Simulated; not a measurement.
Single-point calculation of TaN (part 1 of 2)

- system: TaN (P6₃/mmc, 8 atoms in the cell)
- method: DFT PBEsol, spin-orbit coupling, plane waves, PAW

The structure derives from an entry of the Crystallography Open Database. It belongs to a series of runs on one base structure; here: canted directions held.

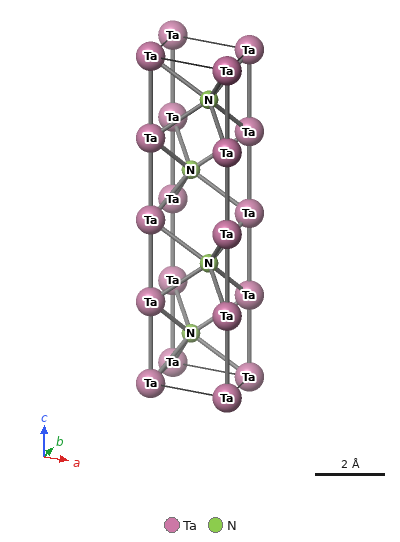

**Figure 1.** The input geometry (ball-and-stick view of the cell of the calculation, seen slightly off an axis).

**Input file**
```yaml
crystal:
  lattice:
    - [3.04800184, 0.0, 0.0]
    - [-1.52400092, 2.63964703, 0.0]
    - [0.0, 0.0, 9.83599956]
  atoms:
    - { symbol: Ta, position: [0.0, 0.0, 0.0], spin: 2.0, spin_axis: [0.0, 0.0, 1.0] }
    - { symbol: Ta, position: [0.0, 0.0, 0.25], spin: 2.0, spin_axis: [0.5, 0.0, -0.866025] }
    - { symbol: "N", position: [0.3333333333, 0.6666666667, 0.125] }
    - { symbol: "N", position: [0.6666666667, 0.3333333333, 0.375] }
    - { symbol: Ta, position: [0.0, 0.0, 0.5], spin: 2.0, spin_axis: [0.0, 0.0, 1.0] }
    - { symbol: Ta, position: [0.0, 0.0, 0.75], spin: 2.0, spin_axis: [0.5, 0.0, -0.866025] }
    - { symbol: "N", position: [0.3333333333, 0.6666666667, 0.625] }
    - { symbol: "N", position: [0.6666666667, 0.3333333333, 0.875] }
basis:
  ecutwfc: 420
  ecutrho_ratio: 4
kpoints:
  mp_grid: { grid: [7, 7, 2] }
hamiltonian:
  xc: pbesol
scf:
  occupations: { method: gaussian, width: 0.05 }
  lower_state_search: "off"
  max_iter: 150
output:
  forces: true
  stress: true
  eigenvalues: true
  populations: true
  hubbard:
    sites:
      - { site: 0, l: d }
      - { site: 1, l: d }
      - { site: 4, l: d }
      - { site: 5, l: d }
  write_density: true
  write_potential: true
  elf: true
  volumetric_format: npy
magnetization:
  noncollinear: true
  spin_orbit: true
  spin_locking: { lock_directions: true }
```

Command:
```bash
dft run input.yaml --threads 4 --pin off --max-ram 6144MiB --backend cpu --events-out ev --progress --plain --runs-dir out
```

**The program's output**
```
Warning: output.stress: scf.convergence.dr2_threshold = 1e-7 eV (the SCF's general default) is looser than the 8e-10 eV advised for a printed stress (1e-10 eV for each atom of the cell: 8). What an SCF threshold leaves in a stress goes as its square root, and in the free energy as the threshold itself, and one threshold admits the most on a small cell: of the crystals measured, under no hybrid functional and no lock of the moments, on runs that ended without the residual-converged pass, on stresses that held no estimate of that error, the worst erred by over 100 MPa in a component at 1e-7 eV an atom and by under 5 at 1e-10. Set scf.convergence.dr2_threshold to 8e-10 eV or tighter. The threshold is an SCF's pass mark: one that does not reach it within its budget of iterations ends unconverged, or closes short of it on a stop that the run arms, and scf.convergence.dr2_threshold's page says what that costs each kind of run
Warning: output.stress: the lock of the moments that magnetization.spin_locking holds to the close lets an SCF meet its threshold on dr2 anywhere within the lock's freeze window, and the stress can move with the moments there: no threshold on dr2 bounds that. The window is the square root of the freeze energy over magnetization.spin_locking.lambda. Set magnetization.spin_locking.freeze_energy_tol to 1e-7 of magnetization.spin_locking.lambda or tighter (1e-7 eV at magnetization.spin_locking.lambda's default), and hold the SCF's own gates tight with it: the threshold on dr2 and, on a non-collinear run, whose gate on the magnetisation can be let go, scf.convergence.magnetization_residual_energy_tol, under 2e-7 eV over the cell's volume in cubic angstroms (a run under these bars is not thereby shown to hold its stress)
Engine: dft, aarch64-unknown-linux-gnu
Pseudopotentials: kind: paw_fr
Pseudopotential: Ta, paw_fr, valence charge 13, recommended cutoff 420 eV (normal), Ta.paw#standard-fr
Pseudopotential: N, paw_fr, valence charge 5, recommended cutoff 420 eV (normal), N.paw#standard-fr
Functional definition: PBEsol
  exchange = pbesol_x
  correlation = pbesol_c
Crystal: 8 atoms, lattice volume = 79.137 Å³
Basis set: ecut = 420 eV, 1557 PW (Γ), exchange–correlation on 48×48×144 points (8 copies of the dense FFT grid, shifted against one another)
Bands: 88, of which v1, the nominal top of the filled ones, is band 72 counted from 1 (71 counted from 0)
Symmetry: 4 space group operations
Magnetic group: BNS 2.4 (UNI 4), of the structure as read, at distance tolerance 4.3e-5 Å
k-points: 50 of 98
Projection manifold: j_resolved (fully-relativistic pseudo-atomic orbitals)
Non-local potential: Ta, projectors of the file, l = 0: 3, l = 1: 4, l = 2: 4, l = 3: 2
Non-local potential: N, projectors of the file, l = 0: 2, l = 1: 4, l = 2: 2
PAW form: soft (Blöchl's): semilocal exchange-correlation on the pseudo side does not see the compensation charge
PAW frozen core: Ta, regenerated for the run's functional, and the local potential with it (the file was generated under x = pbe(κ = 0.804, μ = 0.2195149727645171), c = pbe(β = 0.06672455060314922))
PAW frozen core: N, regenerated for the run's functional, and the local potential with it (the file was generated under x = pbe(κ = 0.804, μ = 0.2195149727645171), c = pbe(β = 0.06672455060314922))
PAW one-centre angular grid: Ta, 590 points (default); XC on 64 Gauss nodes
PAW one-centre angular grid: N, 110 points (default); XC on 64 Gauss nodes
Initial density: superposition of atomic densities (chi_scale 0.1, normalization cell, long waves kept (reshape's long-wave potential 0.00 eV rms))
Starting moments: Σ|m| = 8 μB on 4 of 8 sites
Initial wavefunctions: pseudopotential atomic-orbital guess
Functional: x = pbesol(κ = 0.804, μ = 0.12345679012345678), c = pbesol(β = 0.046)
SCF iter   1: F=-40831.426924 eV  HF=-40831.484115 eV  |F-HF|=5.72e-2  |Δ(HF+E_count)|=         —  Δρ=1.46e-1  dr2=2.67e0  dr2_m=4.44e0  ethr=3.10e-3  |M|=2.92e-1 ∫|m|=1.49e0 μB  |m|>n=0.0e0 m-floor=0.0e0 τ_xc=2.7e-3 mc-row=0.0e0  β_m=0.30  ⟨swp⟩=5.9  Hψ=20570  notcnv=0  defer=32
preconditioner: auto → Kerker (q_TF=auto, 2.686 Å⁻¹)  [metal: Δε(μ)=0.003 eV  Ē_g=10.228 eV  σ=0.050 eV  W_gap=0.04  n_scr=26 (ndim 8)  ℏωp=26.4 eV  f_vac=0.000  D(μ)=5.83/eV (n_scr^D=64)]
spin=Noncollinear: Kerker preconditioning applied to the charge; magnetization (m_x, m_y, m_z) channels mix plain (no charge-response kernel on spin).
SCF iter   2: F=-40832.030936 eV  HF=-40831.923747 eV  |F-HF|=1.07e-1  |Δ(HF+E_count)|=   4.40e-1  Δρ=1.07e-1  dr2=1.34e0  dr2_m=2.37e0  ethr=3.10e-3  |M|=2.04e-1 ∫|m|=1.18e0 μB  |m|>n=0.0e0 m-floor=0.0e0 τ_xc=1.7e-3 mc-row=0.0e0  β_m=0.65  ⟨swp⟩=1.4  Hψ=5150  notcnv=0  defer=155
SCF iter   3: F=-40832.456817 eV  HF=-40832.494761 eV  |F-HF|=3.79e-2  |Δ(HF+E_count)|=   5.71e-1  Δρ=9.29e-3  dr2=8.09e-2  dr2_m=1.50e-2  ethr=1.87e-3  |M|=5.75e-2 ∫|m|=2.68e-1 μB  |m|>n=0.0e0 m-floor=0.0e0 τ_xc=2.2e-4 mc-row=0.0e0  β_m=0.64  ⟨swp⟩=3.1  Hψ=6707  notcnv=0  defer=384
SCF iter   4: F=-40832.488426 eV  HF=-40832.488815 eV  |F-HF|=3.89e-4  |Δ(HF+E_count)|=   5.95e-3  Δρ=3.66e-3  dr2=1.12e-2  dr2_m=2.62e-3  ethr=1.12e-4  |M|=2.56e-2 ∫|m|=1.27e-1 μB  |m|>n=0.0e0 m-floor=0.0e0 τ_xc=6.1e-5 mc-row=0.0e0  β_m=0.82  ⟨swp⟩=2.2  Hψ=7040  notcnv=0  defer=435
SCF iter   5: F=-40832.491248 eV  HF=-40832.491323 eV  |F-HF|=7.55e-5  |Δ(HF+E_count)|=   2.51e-3  Δρ=6.58e-4  dr2=2.58e-4  dr2_m=1.65e-5  ethr=1.56e-5  |M|=1.65e-3 ∫|m|=6.28e-3 μB  |m|>n=0.0e0 m-floor=0.0e0 τ_xc=4.3e-7 mc-row=0.0e0  β_m=0.91  ⟨swp⟩=2.5  Hψ=6949  notcnv=0  defer=435
SCF iter   6: F=-40832.491332 eV  HF=-40832.491333 eV  |F-HF|=6.68e-7  |Δ(HF+E_count)|=   9.36e-6  Δρ=1.56e-4  dr2=1.63e-5  dr2_m=6.58e-7  ethr=3.58e-7  |M|=8.88e-4 ∫|m|=1.75e-3 μB  |m|>n=0.0e0 m-floor=0.0e0 τ_xc=3.7e-8 mc-row=0.0e0  β_m=0.95  ⟨swp⟩=2.0  Hψ=6100  notcnv=0  defer=435
SCF iter   7: F=-40832.491335 eV  HF=-40832.491335 eV  |F-HF|=2.22e-8  |Δ(HF+E_count)|=   2.04e-6  Δρ=2.16e-5  dr2=3.46e-7  dr2_m=4.56e-8  ethr=2.26e-8  |M|=4.15e-5 ∫|m|=2.69e-4 μB  |m|>n=0.0e0 m-floor=0.0e0 τ_xc=6.3e-10 mc-row=0.0e0  β_m=0.98  ⟨swp⟩=2.0  Hψ=5750  notcnv=0  defer=437
iter 8 did not close the SCF: its close was put off for a magnetic moment that had not settled (scf_convergence_deferred on its scf_iter line)
SCF iter   8: F=-40832.491335 eV  HF=-40832.491335 eV  |F-HF|=1.12e-9  |Δ(HF+E_count)|=   2.68e-8  Δρ=4.66e-6  dr2=1.23e-8  dr2_m=4.16e-9  ethr=1.39e-10  |M|=2.16e-5 ∫|m|=6.94e-5 μB  |m|>n=0.0e0 m-floor=0.0e0 τ_xc=2.8e-11 mc-row=0.0e0  β_m=0.99  ⟨swp⟩=17.4  Hψ=33253  notcnv=0
iter 9 did not close the SCF: its close was put off for a magnetic moment that had not settled (scf_convergence_deferred on its scf_iter line)
SCF iter   9: F=-40832.491335 eV  HF=-40832.491335 eV  |F-HF|=2.62e-10  |Δ(HF+E_count)|=   2.65e-9  Δρ=1.07e-6  dr2=8.67e-10  dr2_m=1.46e-10  ethr=1.71e-11  |M|=9.82e-6 ∫|m|=1.59e-5 μB  |m|>n=0.0e0 m-floor=0.0e0 τ_xc=1.9e-12 mc-row=0.0e0  β_m=0.99  ⟨swp⟩=5.2  Hψ=24081  notcnv=0
SCF iter  10: F=-40832.491335 eV  HF=-40832.491335 eV  |F-HF|=3.64e-11  |Δ(HF+E_count)|=  1.16e-10  Δρ=2.16e-7  dr2=4.81e-11  dr2_m=3.43e-12  ethr=1.20e-12  |M|=1.59e-6 ∫|m|=3.61e-6 μB  |m|>n=0.0e0 m-floor=0.0e0 τ_xc=1.5e-13 mc-row=0.0e0  ⟨swp⟩=5.0  Hψ=21632  notcnv=0
WARN: the starting moments were not kept: the SCF closed with an absolute magnetisation of 3.6e-6 μB, where they sum to 8 μB in size (4 sites). That is at most 0.1 of that sum. Measured as dr2_m measures the in/out step, that magnetisation stands 6.1e-13 eV from none, at or under the dr2_threshold of 1.0e-7 eV: it is no larger than a step whose dr2_m would equal this threshold. The system may hold no moment; this SCF shows only that its start led to no more than that. To try another start: raise the starting moments (crystal.atoms[].spin, magnetization.per_species, magnetization.initial_magnetization, or on a non-collinear deck that types none of these the spinor_matrix: blocks that start its atoms; where the total moment is fixed, keep their sum and leave initial_magnetization as it is; typed ones take the place of any that the run laid by itself, positive ones on a crystal's lanthanoids without a Hubbard term where scf.initial_density.shell_occupations: [] is typed) or, if the notice of its spin-set hold's release reads "site moments contracting" or "site moments show no strong build", lengthen the hold (scf.mixing.spin_hold: { on: { confirm: 4 } }). Each may lead to a state that holds a moment.
SCF 1 converged in 10 iterations: F = -40832.491335 eV  dr2 = 4.81e-11
  greatest PAW one-centre occupation: 1.000 electrons in one spin orbital (limit 2), on the Ta atom at site 5 (counted from 0), in its partial waves of l = 0
```

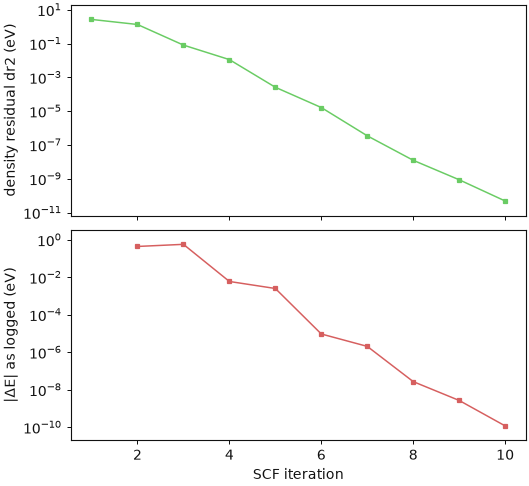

**Figure 2.** Convergence of the self-consistent field: density residual dr2 and size of the energy change against the SCF iteration. The residual falls at every step.

```
SCF converged after 10 iterations
Stability not checked: this state was not tested for a lower state beside it, because a magnetisation constraint still acts at the end of the SCF (magnetization_constraint; see scf.lower_state_search)
Magnetization: |M| = 0.0000 μB,  M = (-0.0000, -0.0000, -0.0000) μB
Absolute magnetization: 0.0000 μB (∫|m|, with the PAW one-centre terms)
  site 0: m = (-0.0000, -0.0000, -0.0000) μB, |m| = 0.0000 μB  (R = 0.89 Å)
  site 1: m = (+0.0000, -0.0000, -0.0000) μB, |m| = 0.0000 μB  (R = 0.89 Å)
  site 2: m = (+0.0000, +0.0000, +0.0000) μB, |m| = 0.0000 μB  (R = 0.89 Å)
  site 3: m = (+0.0000, +0.0000, +0.0000) μB, |m| = 0.0000 μB  (R = 0.89 Å)
  site 4: m = (-0.0000, -0.0000, -0.0000) μB, |m| = 0.0000 μB  (R = 0.89 Å)
  site 5: m = (+0.0000, -0.0000, -0.0000) μB, |m| = 0.0000 μB  (R = 0.89 Å)
  site 6: m = (+0.0000, +0.0000, +0.0000) μB, |m| = 0.0000 μB  (R = 0.89 Å)
  site 7: m = (+0.0000, +0.0000, +0.0000) μB, |m| = 0.0000 μB  (R = 0.89 Å)
--- Magnetisation constraints (ε_frz = 1.0e-4 eV) ---
  site  kind           target                            achieved (μB)             |Δ|max (μB)  g (eV/μB)                    λ_eff  esc  ok   flags
  0     per_site_axis  ê (+0.000, +0.000, +1.000) ≥0.00  (-0.000, -0.000, -0.000)  9.90e-8      (-2.0e-7, -2.1e-9, -4.9e-8)  1.000  0    yes  wrong-sign
  1     per_site_axis  ê (+0.500, +0.000, -0.866) ≥0.00  (+0.000, -0.000, -0.000)  1.16e-7      (-2.3e-7, -1.0e-9, -1.3e-7)  1.000  0    yes
  4     per_site_axis  ê (+0.000, +0.000, +1.000) ≥0.00  (-0.000, -0.000, -0.000)  9.90e-8      (-2.0e-7, -2.1e-9, -4.9e-8)  1.000  0    yes  wrong-sign
  5     per_site_axis  ê (+0.500, +0.000, -0.866) ≥0.00  (+0.000, -0.000, -0.000)  1.16e-7      (-2.3e-7, -1.0e-9, -1.3e-7)  1.000  0    yes
Free energy (F): -40832.491335 eV
Harris-Foulkes:  -40832.491335 eV  (|F-HF|=3.64e-11)
Internal energy: -40832.486467 eV  (E = F + TS)
E sigma→0 (E₀):  -40832.488901 eV
Entropy (-TS):   -0.004867 eV (-0.608 meV/atom)
Fermi energy:    22.737470 eV
--- Per-component energies (eV) ---
  E_band       = -87.036863
  E_kinetic    = 2039.004710
  E_local      = -2307.194892  (includes V_loc(G=0)·N_el)
  E_nonlocal   = 248.132949
  E_hartree    = 809.438076
  E_xc         = -1121.001013
  E_vxc        = -1139.626126  (∫ρ·V_xc dr)
  E_paw        = -33664.602935  (= ΣΔE_a)
  E_vpaw       = -546.230750  (= ΣTr[D̂ρ^β])
  E_aug_tail   = 0.001043  (compensation charges beyond the density's cutoff)
  E_constr_dc  = 0.000000  (∫m·b dr)
  E_ewald      = -6837.250305
  E_core_change = 0.985901  (= ΣΔE_core)
  E_smearing   = -0.004867  (= −TS)
  E_closure    = 0.000000  (closes the sum)
  E_penalty    = 0.000000  (constraint; not in F)
  Σ components = -40832.491335   (vs F -40832.491335, Δ=0.00e0)
```

Cost: the run behind this (8 atoms in its input) needed 61 s (wall time) on 4 threads of Arm Neoverse V1, with a peak memory of 1.2 GiB. The host was shared with other jobs. The program was a development build.
